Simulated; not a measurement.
# RbBr (Pm-3m): from the cell to its phonons, part 2 of 3

Wanted: phonon frequencies of RbBr (Pm-3m) and what follows from them.

DFT LDA, scalar-relativistic, plane waves, PAW; PAW set soft_1.

So far. Step 4 (Tight relaxation): The forces vanish by symmetry and the pressure is -0.006 GPa, within the tolerances set. The cell now holds 31.23 Å³/atom. The relaxed cell has a = 3.968 Å (conventional setting).

## (5) Zone-centre response

The zone centre comes first: it holds the modes that light can see, as far as symmetry allows. The response to a homogeneous field gives the Born charges and the dielectric tensor.

File input.yaml:

```yaml
crystal:
  lattice:
    - [3.9678063062, 0.0, 0.0]
    - [0.0, 3.9678063062, 0.0]
    - [0.0, 0.0, 3.9678063062]
  atoms:
    - { symbol: Rb, position: [0.0, 0.0, 0.0] }
    - { symbol: Br, position: [0.5, 0.5, 0.5] }
kpoints:
  mp_grid: { grid: [8, 8, 8] }
hamiltonian:
  xc: lda
  pseudopotentials: { kind: paw, paw: { folder: soft_1 }, xc_functional: pbe }
scf:
  occupations: { method: fixed }
output:
  eigenvalues: true
phonons:
  method: dfpt
  dielectric: true
  rigid_motions: translations
```

The run is started by

```bash
$ dft run input.yaml --threads 4 --pin off --max-ram 10240MiB --backend cpu --events-out ev --progress --plain --runs-dir out
```

Numbers of over 12 decimals in the logs are rounded to 6 here.

The program printed:

```text
[...]
Crystal: 2 atoms, lattice volume = 62.467 Å³
Basis set: ecut = 420 eV, 1213 PW (Γ), exchange–correlation on 54×54×54 points (8 copies of the dense FFT grid, shifted against one another)
Bands: 12, of which v1, the nominal top of the filled ones, is band 8 counted from 1 (7 counted from 0)
Symmetry: 48 space group operations
k-points: 75 of 512 (irreducible under 8 space group operations, time reversal used)
[...]
SCF iter   1: F=—  HF=-5868.726543 eV  |F-HF|=—  |Δ(HF+E_count)|=         —  Δρ=3.30e-2  dr2=1.36e0  ethr=3.10e-3  ⟨swp⟩=6.2  Hψ=5075  notcnv=0  defer=108
[...]
SCF iter   8: F=-5868.152734 eV  HF=-5868.152734 eV  |F-HF|=2.09e-11  |Δ(HF+E_count)|=   1.06e-9  Δρ=2.44e-7  dr2=3.26e-11  ethr=1.00e-12  ⟨swp⟩=9.8  Hψ=6493  notcnv=0
SCF 1 converged in 8 iterations: F = -5868.152734 eV  dr2 = 3.26e-11
[...]
DFPT response loops at Γ: preconditioner auto → none (the input reference at scf.mixing.eps_inf says where Resta's filter doesn't serve); β = 0.50; Broyden in place of MSR1
── the response to a field inside a basis, on 8×8×8 k-points: an SCF that follows is theirs, and a resumed run solves both again ──
Bands: 9, of which v1, the nominal top of the filled ones, is band 8 counted from 1 (7 counted from 0)
k-points: 20 of 512
[...]
Eigensolver: Dense (20 Hₖ)
SCF iter   1: F=—  HF=-5868.152215 eV  |F-HF|=—  |Δ(HF+E_count)|=         —  Δρ=4.77e-5  dr2=3.01e-7  ethr=1.00e-1
[...]
SCF iter   2: F=-5868.152216 eV  HF=-5868.152215 eV  |F-HF|=7.69e-8  |Δ(HF+E_count)|=   2.14e-7  Δρ=2.35e-5  dr2=6.87e-8  ethr=1.88e-9
SCF 1 converged in 2 iterations: F = -5868.152216 eV  dr2 = 6.87e-8
[...]
SCF converged after 8 iterations
Free energy (F): -5868.152734 eV
[...]
Internal energy: -5868.152734 eV  (E = F + TS)
E sigma→0 (E₀):  -5868.152734 eV
Fermi energy:    3.515087 eV
[...]
--- Band table (eV; the first three rows and the last of 75) ---
  k-point 0: bands = [... 4 lower, -5.3295, 3.3604, 3.3604, 3.3604, 7.6259, 8.6648, 8.6648, 13.6534]
  k-point 1: bands = [... 4 lower, -5.3181, 2.9586, 3.3396, 3.3396, 8.0855, 8.7947, 9.1004, 13.5533]
  k-point 2: bands = [... 4 lower, -5.2902, 2.2041, 3.2877, 3.2877, 9.0735, 9.1731, 10.1916, 13.4297]
  k-point 74: bands = [... 4 lower, -5.6567, 1.8131, 1.8131, 1.8131, 11.9045, 11.9045, 11.9045, 13.3002]
--- Phonons (Γ-DFPT): 2 representative perturbations + reference, on 75 of 512 k-points (Σ response iterations 6) ---
  k mesh reduced under 8 symmetry operations, with k and −k counted as one. Each operation leaves every solved perturbation unchanged. A smaller set is not considered because the run solves the response to a homogeneous field
  ASR residual: 7.651e-4 → 0.000e0 eV/Å²; symmetrization residual: 4.334e-6 eV/Å²
  ASR residual per site (eV/Å²): 7.65e-4 8.77e-5
  Γ frequencies (cm⁻¹): 0.00 0.00 0.00 88.58 88.58 88.58
  ε∞ (high-frequency dielectric tensor):
        3.166627    -0.000000     0.000000
       -0.000000     3.166627     0.000000
        0.000000     0.000000     3.166627
  ε⁰ (static dielectric tensor: ions relaxed, cell fixed):
        6.835608    -0.000000     0.000000
       -0.000000     6.835608    -0.000000
        0.000000    -0.000000     6.835608
  ε⁰ − ε∞ (ionic part):
        3.668981    -0.000000     0.000000
       -0.000000     3.668981    -0.000000
        0.000000    -0.000000     3.668981
  softest optical mode at Γ: 88.58 cm⁻¹; the repairs (sum rule, projections) moved no ω² at Γ by more than (1.59 cm⁻¹)²
  Born effective charges Z* (e; rows j = field, columns β = displacement):
    site 0:
         1.22850    0.00000    0.00000
        -0.00000    1.22850    0.00000
         0.00000    0.00000    1.22850
    site 1:
        -1.22850   -0.00000   -0.00000
         0.00000   -1.22850    0.00000
         0.00000    0.00000   -1.22850
  Z* charge neutrality: 1.553e-3 e pre-enforcement
  solved inside a basis spanned on kpoints, on 8×8×8 k-points, its susceptibility summed on 12×12×12: ε∞ is read to err by 7.2e-3, Z* by 1.1e-2 e (field_mesh: kpoints solves on kpoints); Z* is corrected for what the basis lacks
  optical modes at Γ without the LO–TO term, one row a degenerate level:
      ω (cm⁻¹)  modes    IR ((D/Å)²/amu)
         88.58      3             2.5294
  optical modes at Γ + LO–TO along q̂ = [1.0000, 0.0000, 0.0000]:
      ω (cm⁻¹)  modes    IR ((D/Å)²/amu)
         88.58      2             1.6863
        130.14      1             0.8431
  optical modes at Γ + LO–TO along q̂ = [0.0000, 1.0000, 0.0000]:
      ω (cm⁻¹)  modes    IR ((D/Å)²/amu)
         88.58      2             1.6863
        130.14      1             0.8431
  optical modes at Γ + LO–TO along q̂ = [0.0000, 0.0000, 1.0000]:
      ω (cm⁻¹)  modes    IR ((D/Å)²/amu)
         88.58      2             1.6863
        130.14      1             0.8431
```

The job ended after 8.9 s (4 threads of Arm Neoverse V1, shared host; peak memory 0.51 GiB).

This step gave:

* sum-rule residual before enforcement: 7.65e-4 eV/Å²
* miss of the charge sum rule: 0.001553 e
* estimated error of the dielectric tensor: 0.007161
* estimated error of the Born charges: 0.01052 e
* point group: m-3m
* highest optical mode at the zone centre (no LO-TO term): 88.58 cm⁻¹
* lowest optical zone-centre mode: 88.58 cm⁻¹
* mean high-frequency dielectric constant: 3.167
* largest Born charge (third of the trace): 1.228 e
* mean static dielectric constant: 6.836
* top of the zone-centre spectrum with the field: 130.1 cm⁻¹

Without the LO-TO term. Patterns of degenerate modes are one choice out of their space. Modes at Γ, with each element's share of the kinetic energy:

| mode | frequency (cm⁻¹) | symmetry | Rb % | Br % |
| --- | --- | --- | --- | --- |
| 1 | 0.0 | acoustic | 52 | 48 |
| 2 | 0.0 | acoustic | 52 | 48 |
| 3 | 0.0 | acoustic | 52 | 48 |
| 4 | 88.6 | T1u | 48 | 52 |
| 5 | 88.6 | T1u | 48 | 52 |
| 6 | 88.6 | T1u | 48 | 52 |

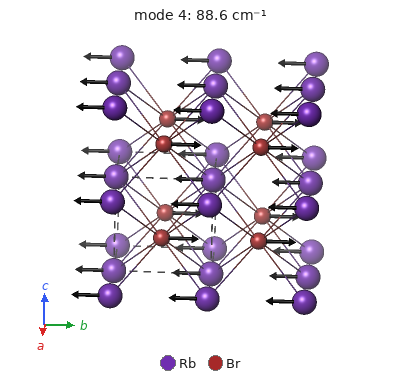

Displacement patterns of mode 4 at Γ; arrows are exaggerated. 2×2×2 cells are drawn. Some periodic images of atoms are drawn too.

Optical modes at the zone centre, without and with the macroscopic field of the longitudinal modes; each column is sorted by frequency, so a row need not hold one and the same mode. Modes with and without the field, by row:

| rank among optical modes | no field (cm⁻¹) | q along (1, 0, 0) (cm⁻¹) |
| --- | --- | --- |
| 1 | 88.6 | 88.6 |
| 2 | 88.6 | 88.6 |
| 3 | 88.6 | 130.1 |

Born charge (rows field, columns displacement) (e), principal values of the symmetric part by kind of site:

| atom | atoms with these values | low | middle | high | mean |
| --- | --- | --- | --- | --- | --- |
| Rb1 | 1 | 1.23 | 1.23 | 1.23 | 1.23 |
| Br2 | 1 | -1.23 | -1.23 | -1.23 | -1.23 |

In full for Rb1:

```
1.23 0.00 0.00
0.00 1.23 0.00
0.00 0.00 1.23
```

High-frequency dielectric tensor:

```
3.17 0.00 0.00
0.00 3.17 0.00
0.00 0.00 3.17
```

Static dielectric tensor (ions relaxed, fixed cell):

```
6.84 0.00 0.00
0.00 6.84 0.00
0.00 0.00 6.84
```

Transverse modes. Infrared lines, with heights relative to the strongest:

| position (cm⁻¹) | label | relative intensity |
| --- | --- | --- |
| 89 | T1u | 100 |

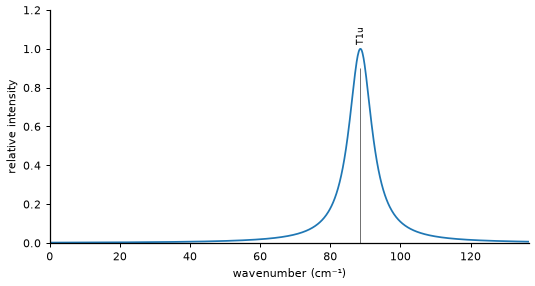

The infrared spectrum, broadened with Lorentzians of width 8 cm⁻¹; bars mark the lines.

Before it was imposed, the acoustic sum rule was missed by 7.7e-4 eV/Å² and the charge sum rule by 0.0016 e. Small misses are needed for a sound result but don't prove that mesh and cutoff are converged. The lowest optical mode is real, 88.6 cm⁻¹.

## (6) Phonons on a q mesh

Stability and thermal properties need the whole zone. Linear response on a 4×4×4 q mesh gives force constants as far as a supercell of that size would, and the tensors from the zone-centre run are typed in so that the long-range dipole term is interpolated apart.

input.yaml, the sections that differ from step 5:

```yaml
phonons:
  method: dfpt
  qmesh: [4, 4, 4]
  temperatures: { t_max: 1000, t_step: 50 }
  qpath:
    path:
      - [[0.0, 0.0, 0.0], [0.0, 0.5, 0.0], [0.5, 0.5, 0.0], [0.0, 0.0, 0.0], [0.5, 0.5, 0.5], [0.0, 0.5, 0.0]]
      - [[0.5, 0.5, 0.5], [0.5, 0.5, 0.0]]
    npoints: 10
  non_analytic_term:
    high_frequency_dielectric_tensor: [[3.1666, 0.0, 0.0], [0.0, 3.1666, 0.0], [0.0, 0.0, 3.1666]]
    born_effective_charges:
      - { species: Rb, tensor: [[1.2285, 0.0, 0.0], [0.0, 1.2285, 0.0], [0.0, 0.0, 1.2285]] }
      - { species: Br, tensor: [[-1.2285, 0.0, 0.0], [0.0, -1.2285, 0.0], [0.0, 0.0, -1.2285]] }
    source: "zone-centre run at this cell"
# crystal, kpoints, hamiltonian, scf, output: as in step 5
```

The program printed:

```text
[...]
Crystal: 2 atoms, lattice volume = 62.467 Å³
Basis set: ecut = 420 eV, 1213 PW (Γ), exchange–correlation on 54×54×54 points (8 copies of the dense FFT grid, shifted against one another)
Bands: 12, of which v1, the nominal top of the filled ones, is band 8 counted from 1 (7 counted from 0)
Symmetry: 48 space group operations
k-points: 35 of 512
[...]
SCF iter   1: F=—  HF=-5868.726556 eV  |F-HF|=—  |Δ(HF+E_count)|=         —  Δρ=3.30e-2  dr2=1.36e0  ethr=3.10e-3  ⟨swp⟩=6.2  Hψ=2376  notcnv=0  defer=48
[...]
SCF iter   9: F=-5868.152734 eV  HF=-5868.152734 eV  |F-HF|=1.82e-12  |Δ(HF+E_count)|=  1.09e-11  Δρ=1.87e-8  dr2=8.75e-14  ethr=1.00e-12  ⟨swp⟩=8.7  Hψ=2729  notcnv=0
SCF 1 converged in 9 iterations: F = -5868.152734 eV  dr2 = 8.75e-14
[...]
NSCF: frozen V_eff on 35 k-points
[...]
DFPT response loops at q = (0, 0, 0) (fractional): preconditioner auto → none (the input reference at scf.mixing.eps_inf says where Resta's filter doesn't serve); β = 0.50; Broyden in place of MSR1
[...]
SCF converged after 9 iterations
Free energy (F): -5868.152734 eV
[...]
Internal energy: -5868.152734 eV  (E = F + TS)
E sigma→0 (E₀):  -5868.152734 eV
Fermi energy:    3.515085 eV
[...]
--- Band table (eV; the first three rows and the last of 35) ---
  k-point 0: bands = [... 4 lower, -5.3295, 3.3604, 3.3604, 3.3604, 7.6259, 8.6648, 8.6648, 13.6534]
  k-point 1: bands = [... 4 lower, -5.3181, 2.9586, 3.3396, 3.3396, 8.0855, 8.7947, 9.1004, 13.5533]
  k-point 2: bands = [... 4 lower, -5.2902, 2.2041, 3.2877, 3.2877, 9.0735, 9.1731, 10.1916, 13.4297]
  k-point 34: bands = [... 4 lower, -5.6567, 1.8131, 1.8131, 1.8131, 11.9045, 11.9045, 11.9045, 13.3002]
--- Phonons (Γ-DFPT): 2 representative perturbations + reference (Σ response iterations 6) ---
  ASR residual: 2.939e-5 → 0.000e0 eV/Å²; symmetrization residual: 4.665e-6 eV/Å²
  ASR residual per site (eV/Å²): 2.94e-5 5.38e-6
  Γ frequencies (cm⁻¹): 0.00 0.00 0.00 88.58 88.58 88.58
--- Phonons (arbitrary-q DFPT): 10 irreducible q on the 4×4×4 mesh ---
  q = [0.0000, 0.0000, 0.0000] (star 1, of the zone-centre solve; hermiticity 7.83e-6, symmetrization 3.78e-13): -0.00 0.00 0.00 88.58 88.58 88.58
  q = [0.0000, 0.0000, 0.2500] (star 6, 4 solved perturbations in 640 linear systems a pass and spin channel, the states on 200 of 512 k-point pairs; hermiticity 3.33e-6, symmetrization 4.62e-14): 32.56 32.56 62.10 81.40 81.40 124.81
[...]
q = [0.0000, 0.2500, -0.5000] (star 12, 6 solved perturbations on 200 of 512 k-point pairs; hermiticity 6.03e-6, symmetrization 2.64e-14): 55.65 61.96 65.66 74.13 98.13 102.61
[...]
sum rule: each row above includes the acoustic sum rule's correction from the zone centre's row sums; it moved no ω² by more than (0.31 cm⁻¹)²
  mesh force constants: q→R imaginary residual 1.91e-18; ASR residual 2.939e-5 → 0.000e0 eV/Å²; symmetrization residual 2.665e-15 eV/Å²
  interpolated dispersion: 63 rows × 6 modes
  density of states and harmonic sums: on the 16×16×16 q-mesh, interpolated from the force constants of a 4×4×4 supercell (with the dipole–dipole term of supplied tensors)
  largest difference from the sums on the solved wave vectors: F 1.40e-2 eV, S 1.80e-5 and C_V 3.97e-6 eV/K
  zero-point energy: 0.028390 eV/cell   skipped modes (ω ≤ 0): 3   left out of the sums: 1.22e-4 of the cell's modes: C_V's classical limit lies that fraction below 3 k_B per atom; for a crystal, a wire or a layer, F and S can be off by more, and a phonons.interpolated_qmesh denser along its periods is the remedy for the sampling
```

It took 91 s on 4 threads; peak memory 0.81 GiB; 6 min of CPU time.

Numbers from this step:

- sum-rule residual before enforcement: 2.94e-5 eV/Å²
- lowest frequency on the path: 0 cm⁻¹
- highest frequency on the path or at a solved wavevector: 130.1 cm⁻¹
- mean frequency: 76.3 cm⁻¹
- Debye temperature (second moment): 147 K
- logarithmic mean frequency: 73.1 cm⁻¹
- lowest mode on the q mesh (acoustic modes at Γ apart): 32.56 cm⁻¹
- zero-point energy per atom: 14.2 meV
- heat capacity at 300 K: 24.64 J/(mol atoms K)
- vibrational entropy at 300 K: 51.22 J/(mol atoms K)

Frequencies (cm⁻¹) solved at each irreducible wavevector; negative means imaginary. Frequencies by wavevector, by row:

| q in reciprocal lattice units | star | mode 1 | mode 2 | mode 3 | mode 4 | mode 5 | mode 6 |
| --- | --- | --- | --- | --- | --- | --- | --- |
| 0 0 0 | 1 | 0 | 0 | 0 | 88.6 | 88.6 | 88.6 |
| 0 0 0.25 | 6 | 32.6 | 32.6 | 62.1 | 81.4 | 81.4 | 124.8 |
| 0 0 -0.5 | 3 | 57.6 | 57.6 | 64.8 | 64.8 | 103.8 | 104.6 |
| 0 0.25 0.25 | 12 | 40.9 | 48.4 | 75.1 | 77 | 97.3 | 104 |
| 0 0.25 -0.5 | 12 | 55.6 | 62 | 65.7 | 74.1 | 98.1 | 102.6 |
| 0 -0.5 -0.5 | 3 | 53.6 | 58.8 | 64.8 | 64.8 | 104.9 | 104.9 |
| 0.25 0.25 0.25 | 8 | 56.6 | 56.6 | 79.9 | 91.2 | 91.5 | 91.5 |
| 0.25 0.25 -0.5 | 12 | 64.2 | 69.5 | 71 | 80.7 | 93.8 | 99.7 |
| 0.25 -0.5 -0.5 | 6 | 68.5 | 70.7 | 70.7 | 79.5 | 100.1 | 100.1 |
| -0.5 -0.5 -0.5 | 1 | 79.7 | 79.7 | 79.7 | 92 | 92 | 92 |

Interpolated from a 4×4×4 q mesh, with the LO-TO term (at Γ the limit along the path; where Γ stands inside the path, tables give the limit on arrival). Phonon branches along the path, in cm⁻¹:

| point | branch 1 | branch 2 | branch 3 | branch 4 | branch 5 | branch 6 |
| --- | --- | --- | --- | --- | --- | --- |
| Γ | 0 | 0 | 0 | 89 | 89 | 130 |
| X | 58 | 58 | 65 | 65 | 104 | 105 |
| M | 54 | 59 | 65 | 65 | 105 | 105 |
| Γ | 0 | 0 | 0 | 89 | 89 | 130 |
| R | 80 | 80 | 80 | 92 | 92 | 92 |
| X | 58 | 58 | 65 | 65 | 104 | 105 |
| jump to R | 80 | 80 | 80 | 92 | 92 | 92 |
| M | 54 | 59 | 65 | 65 | 105 | 105 |

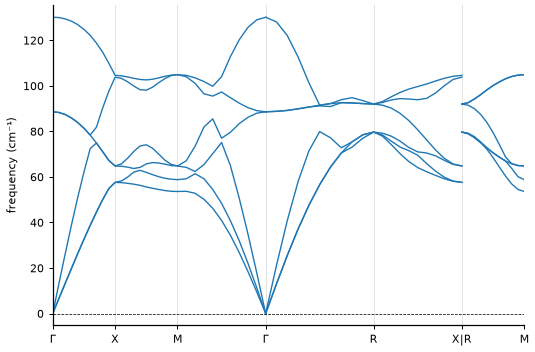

Phonon branches along the path.

The phonon density of states has structure finer than the step of the table below, so its rows give means over 5 cm⁻¹, whole bins alone (the curve runs from 0.5 to 130 cm⁻¹). Peaks (cm⁻¹: height): 73.5: 0.135, 94.5: 0.118, 102.5: 0.149.

Tetrahedra on a 16×16×16 mesh, mean over bins of 1 cm-1. Interpolated from a 4×4×4 q mesh. The phonon density of states by wavenumber; means over each step:

| wavenumber (cm⁻¹) | phonon density of states (1/cm⁻¹/cell) |
| --- | --- |
| 5 | 1.5e-4 |
| 10 | 7.8e-4 |
| 15 | 0.00201 |
| 20 | 0.00404 |
| 25 | 0.00662 |
| 30 | 0.0102 |
| 35 | 0.0152 |
| 40 | 0.0219 |
| 45 | 0.0315 |
| 50 | 0.0471 |
| 55 | 0.0816 |
| 60 | 0.0839 |
| 65 | 0.108 |
| 70 | 0.118 |
| 75 | 0.117 |
| 80 | 0.0877 |
| 85 | 0.0706 |
| 90 | 0.0709 |
| 95 | 0.103 |
| 100 | 0.110 |
| 105 | 0.0611 |
| 110 | 0.0190 |
| 115 | 0.0134 |
| 120 | 0.00970 |
| 125 | 0.00628 |

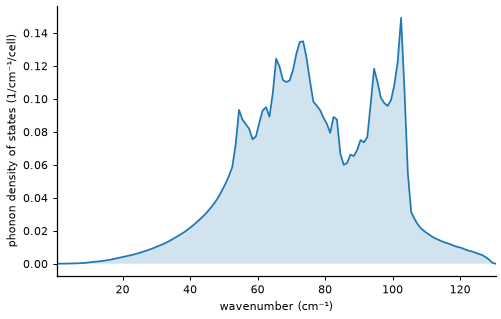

Phonon density of states, plotted against wavenumber.

The partial phonon density of states has structure finer than the step of the table below, so its rows give means over 10 cm⁻¹, whole bins alone (the curve runs from -10 to 144 cm⁻¹). Peaks (cm⁻¹: height): Br 72.2: 0.0588, 101.2: 0.0750; Rb 65.4: 0.0635, 97.3: 0.0399.

Phonopy on the run's constants, 15x15x15 mesh, Gaussian sigma 2.0 cm-1. Interpolated from a 4×4×4 q mesh. Partial phonon density of states against wavenumber; means over each step; values in 1/cm⁻¹/cell:

| wavenumber (cm⁻¹) | Br | Rb |
| --- | --- | --- |
| 0 | 4.7e-5 | 5.1e-5 |
| 10 | 4.7e-4 | 5.1e-4 |
| 20 | 0.00210 | 0.00234 |
| 30 | 0.00466 | 0.00554 |
| 40 | 0.00985 | 0.0132 |
| 50 | 0.0167 | 0.0343 |
| 60 | 0.0291 | 0.0597 |
| 70 | 0.0561 | 0.0608 |
| 80 | 0.0461 | 0.0446 |
| 90 | 0.0480 | 0.0291 |
| 100 | 0.0654 | 0.0346 |
| 110 | 0.0150 | 0.00947 |
| 120 | 0.00524 | 0.00463 |
| 130 | 0.00122 | 0.00113 |

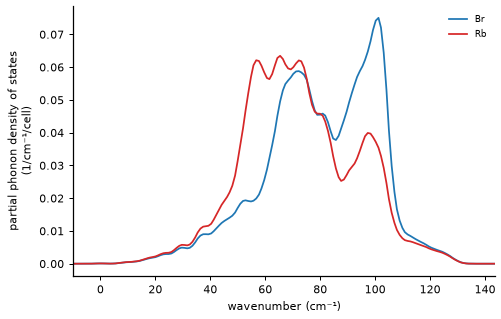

Partial phonon density of states, plotted against wavenumber.

Second derivatives of the energy by pair, one row for each kind of neighbour of each atom listed. Each entry sums the pair over the periodic images of the supercell that the q mesh stands for, and in a polar crystal it holds the long-range dipole part too. Force constants by pair, by row:

| atom | neighbour | distance (Å) | third of the trace (eV/Å²) | along the pair's line (eV/Å²) |
| --- | --- | --- | --- | --- |
| Rb1 | itself | 0 | 1.765 | – |
| Rb1 | Br | 3.436 | -0.1946 | -0.3901 |
| Rb1 | Rb | 3.968 | -0.024 | -0.332 |
| Rb1 | Rb | 5.611 | -0.0024 | -0.0772 |
| Rb1 | Br | 6.58 | 0.0057 | 0.0544 |
| Rb1 | Rb | 6.872 | -0.0173 | -0.0618 |
| Br2 | itself | 0 | 2.009 | – |
| Br2 | Rb | 3.436 | -0.1946 | -0.3901 |
| Br2 | Br | 3.968 | -0.0682 | -0.3735 |
| Br2 | Br | 5.611 | -1.00e-4 | -0.0594 |
| Br2 | Rb | 6.58 | 0.0057 | 0.0544 |
| Br2 | Br | 6.872 | -0.016 | -0.0638 |

Harmonic thermodynamic functions per atom, from the density of states. Interpolated from a 4×4×4 q mesh. Thermodynamic functions, by row:

| T (K) | F_vib (meV/atom) | S (J/mol-atom/K) | C_V (J/mol-atom/K) |
| --- | --- | --- | --- |
| 0 | 14.2 | 0 | 0 |
| 50 | 12.27 | 11.03 | 16.86 |
| 100 | 2.69 | 24.96 | 22.45 |
| 200 | -32.51 | 41.29 | 24.28 |
| 300 | -80.78 | 51.22 | 24.64 |
| 400 | -137.7 | 58.33 | 24.77 |
| 500 | -201.2 | 63.87 | 24.83 |
| 600 | -269.8 | 68.4 | 24.87 |
| 700 | -342.7 | 72.23 | 24.89 |
| 800 | -419.3 | 75.55 | 24.9 |
| 900 | -499.2 | 78.49 | 24.91 |
| 1000 | -581.9 | 81.11 | 24.91 |

Harmonic mean-square displacement, third of the trace. Interpolated from a 4×4×4 q mesh. Mean square displacements, by row:

| T (K) | Rb1 U_eq (Å²) | Br2 U_eq (Å²) |
| --- | --- | --- |
| 0 | 0.00301 | 0.00289 |
| 100 | 0.00791 | 0.00709 |
| 300 | 0.02251 | 0.01994 |
| 600 | 0.04478 | 0.03964 |

Symmetry leaves 10 wavevectors to solve. The lowest mode among them, the acoustic zeros apart, lies at q = (0, 0, 0.25) and is real, 32.6 cm⁻¹.

[end of part 2 of 3]

[Logs are printed without paths, hosts, clocks, repeated set-up lines and the standing remarks that a program may print on its own settings, such as how far it seeks lower states.]

[Hosts, paths, dates, database ids (printed as entryN), source tags and the programs' standing remarks are cut or masked in the printed files.]
